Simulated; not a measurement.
## Electronic structure of BN in real space

Input

```
crystal:
  lattice:
    - [1.27845, 0.7381134516, 3.2499]
    - [-1.27845, 0.7381134516, 3.2499]
    - [0.0, -1.4762269033, 3.2499]
  atoms:
    - { symbol: B, position: [3.84556e-05, 3.84556e-05, 3.84556e-05] }
    - { symbol: "N", position: [0.3323945444, 0.3323945444, 0.3323945444] }
basis:
  ecutwfc: 520.0
kpoints:
  mp_grid: { grid: [12, 12, 12] }
hamiltonian:
  xc: lda
  dispersion: d3bj
scf:
  occupations: { method: gaussian, width: 0.05 }
output:
  forces: true
  stress: true
  eigenvalues: true
  write_density: true
  write_potential: true
  elf: true
  volumetric_format: npy
```

Run with:

```sh
dft run input.yaml --threads 1 --pin off --max-ram 2048MiB --backend cpu --events-out ev --progress --plain --runs-dir out
```

Below, planes, directions and counts refer to the conventional cell (a = 2.56 Å, b = 2.56 Å, c = 9.75 Å, α = 90.00°, β = 90.00°, γ = 120.00°).

Space group R3m; a structure from a database of computed crystals, not necessarily the ambient phase; computed pressure about −21 GPa in this cell.

Theory: DFT LDA+D3(BJ), scalar-relativistic, plane waves, PAW.

Core electrons are frozen (PAW), and the valence fields are smoothed inside the atomic spheres.

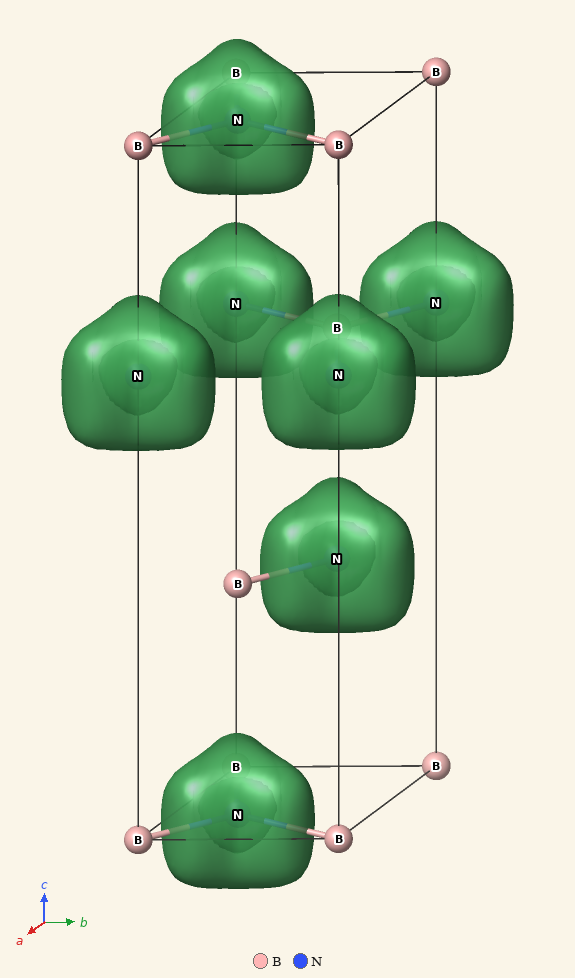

Figure 1. Isosurface of the electron localisation function at 0.7 (green), seen at an oblique angle. Only the valence region is drawn (cores and ρ < 0.01 e/Å³ removed). Sticks mark near contacts.

> Describe the localisation domains.

The ELF exceeds this value in three regions on N in which the atom's valence shell and bonds are merged, counted in one cell of 6 atoms. Any copies at cell faces, edges or corners count once.


B–N (1.48 Å): the ELF peaks at about 0.95 between the atoms: a shared but strongly polarised pair.

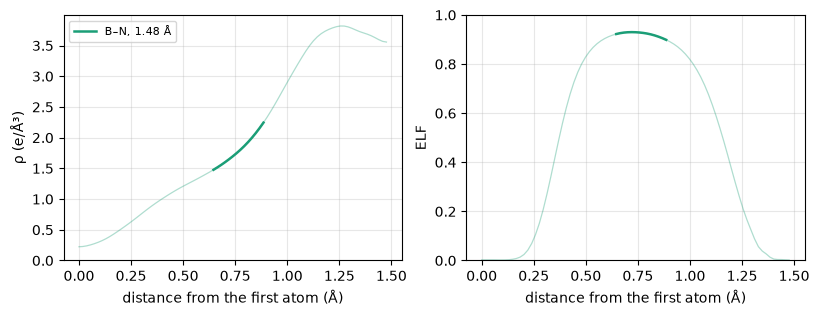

Figure 2. Valence pseudo-density and ELF along straight lines between neighbouring atoms. Thin, pale parts lie inside the atomic spheres.

> What can be read from the curves?

B–N (1.48 Å): the density is about 1.7 e/Å³ at the midpoint; the ELF peaks at about 0.95 between the atoms: a shared but strongly polarised pair.

> Does the calculation make it a metal, or give it a gap?

It is gapped, with a Kohn–Sham gap of 3.9 eV on the k-point mesh, an upper bound to the gap of this method.

Timing: the LDA+D3(BJ) single point behind this (2 atoms in its input) took 6.3 s (wall time) on one thread of AMD EPYC 7R43 (Zen 3), with a peak memory of 0.4 GiB. The host was shared with other jobs. The program was a development build.
